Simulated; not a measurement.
# Where the states of 1T-ZrS₂ bilayer lie

1T-ZrS₂ bilayer; a = 3.630 Å in the plane. Computed with PBEsol (a plane-wave cutoff of 420 eV and 12 × 12 × 1 k-points). The curves are smoothed (Gaussian, σ = 0.1 eV). Zero is the top of the valence band.

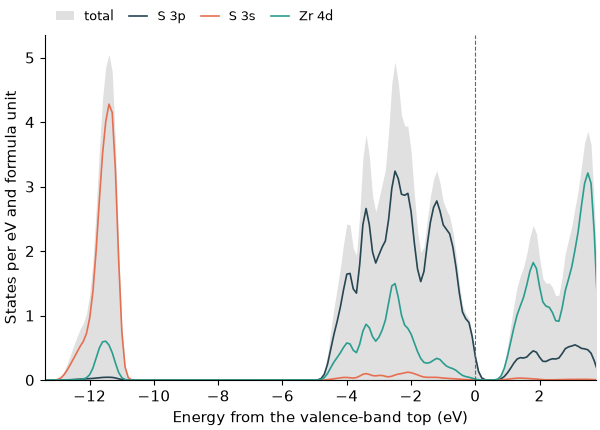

At the top of the valence band, within 1 eV of its edge, the states are mainly S 3p (90 %). Above the gap of 1.0 eV, the first 1.5 eV of empty states are mostly Zr 4d (74 %) with S 3p (20 %). On a band path, which meets the edges better than this mesh, the gap is 0.8 eV. The filled states in the plot form two groups, 6.2 eV from each other: 12 electrons per formula unit between −4.7 and 0.0 eV (S 3p leads) and 4 electrons per formula unit between −12.8 and −10.9 eV (S 3s leads).

PBEsol as a rule gives too small a gap.

Cost of the run (SCF, states at listed k-points and DOS, PBEsol, ZrS2, 6 atoms, k-mesh 12×12×1, cutoff 420 eV): 6.5 s of wall time on 4 threads of Arm Neoverse V2, shared host.
